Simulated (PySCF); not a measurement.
# CF₂O: NMR shielding calculation

- system: CF₂O (carbonyl fluoride)
- method: GIAO wB97X-D/pcSseg-1 NMR shielding, non-relativistic, IEF-PCM chloroform (PySCF 2.14.0)

The geometry comes from this level: PBE0-D3(BJ)/def2-SVP. It belongs to a series of runs on one base structure; here: solvent chloroform.

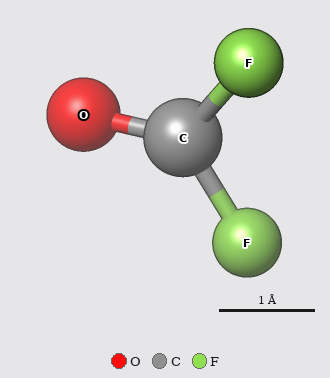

Figure 1. The input geometry (ball-and-stick view, seen at an oblique angle).

## Results in brief

| quantity | value |
| --- | --- |
| outcome | converged |
| total energy | −312.906474 hartree |
| HOMO | −12.36 eV |
| LUMO | 1.61 eV |
| dipole moment | 1.33 D |
| isotropic shielding, O | 22.9 ppm |
| isotropic shielding, C | 39.7 ppm |
| isotropic shielding, F | 201.3 to 201.4 ppm |
| hardware | 1 CPU thread, shared host |
| wall time | 1.8 s |
| peak memory | 0.33 GiB |

## The input
```
{"job": {"kind": "nmr", "xc": "wB97X-D", "basis": "pcSseg-1", "solvent": "chloroform", "pop": false}, "charge": 0, "multiplicity": 1}
O     -0.347305     1.056812     0.793596
C     -0.062863     0.027963     0.311742
F      0.943714    -0.731039     0.656937
F     -0.698776    -0.562616    -0.664959
```

The first line tells a small driver script what to run in PySCF; the rest is the geometry in Å.

Launched with:
```bash
OMP_NUM_THREADS=1 python <driver script> task.json out
```

## What the program printed
```
coarse grid: 4344 points
cycle   1  E = -312.6610702644  dE =  8.610e-01  |g| = 1.043e+00  |ddm| = 1.745e+00
cycle   2  E = -312.5435541600  dE =  1.175e-01  |g| = 1.402e+00  |ddm| = 1.043e+00
cycle   3  E = -312.8585836730  dE = -3.150e-01  |g| = 1.230e-01  |ddm| = 6.022e-01
cycle   4  E = -312.8606189415  dE = -2.035e-03  |g| = 5.356e-02  |ddm| = 7.148e-02
cycle   5  E = -312.8610403188  dE = -4.214e-04  |g| = 7.589e-03  |ddm| = 2.249e-02
cycle   6  E = -312.8610543993  dE = -1.408e-05  |g| = 2.241e-03  |ddm| = 6.125e-03
cycle   7  E = -312.8610559945  dE = -1.595e-06  |g| = 4.610e-04  |ddm| = 2.315e-03
final grid: 45624 points
cycle   8  E = -312.9064690033  dE = -5.071e-05  |g| = 6.055e-03  |ddm| = 1.789e-02
cycle   9  E = -312.9064682554  dE =  7.478e-07  |g| = 6.496e-03  |ddm| = 4.944e-03
cycle  10  E = -312.9064738356  dE = -5.580e-06  |g| = 7.788e-04  |ddm| = 2.649e-03
cycle  11  E = -312.9064739245  dE = -8.891e-08  |g| = 2.410e-04  |ddm| = 4.432e-04
cycle  12  E = -312.9064739341  dE = -9.645e-09  |g| = 9.700e-05  |ddm| = 1.615e-04
cycle  13  E = -312.9064739359  dE = -1.738e-09  |g| = 9.473e-06  |ddm| = 5.468e-05
cycle  14  E = -312.9064739360  dE = -7.856e-11  |g| = 2.592e-06  |ddm| = 1.992e-05
```

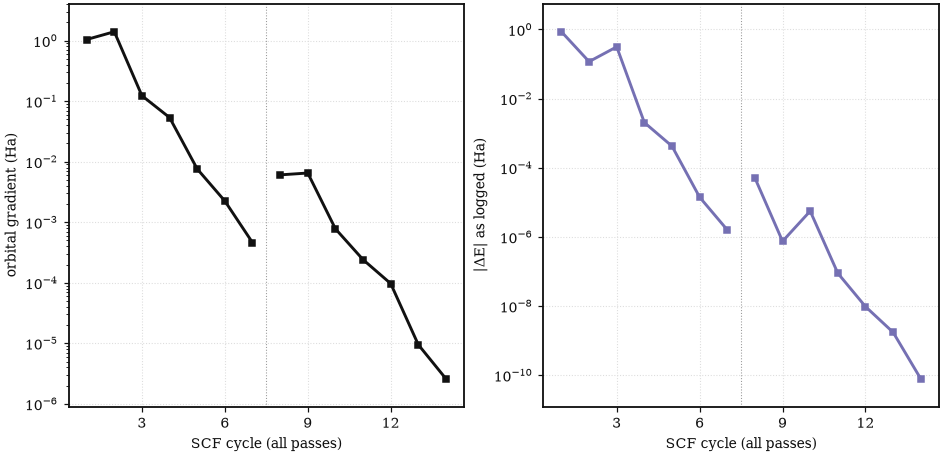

Figure 2. Convergence of the self-consistent field: orbital gradient and size of the energy change against the SCF cycle. The dotted line marks the change from a coarse to the final integration grid. The first 7 cycles use a coarse grid, the final grid takes over at cycle 8, and the field converges after 14 cycles in all.

```
converged SCF energy = -312.9064739360

GIAO shielding tensors (ppm)
atom      isotropic    diamagn.    paramagn.     s11        s22        s33       span
  0 O       22.893     398.265    -375.372   -159.588    -35.731    263.997    423.585
  1 C       39.737     247.692    -207.955    -68.784     37.650    150.344    219.128
  2 F      201.433     471.627    -270.194     48.141    220.678    335.481    287.340
  3 F      201.341     472.178    -270.836     48.233    220.739    335.051    286.818
```

Hardware used: one thread of Arm Neoverse V2. The machine was shared with other jobs.
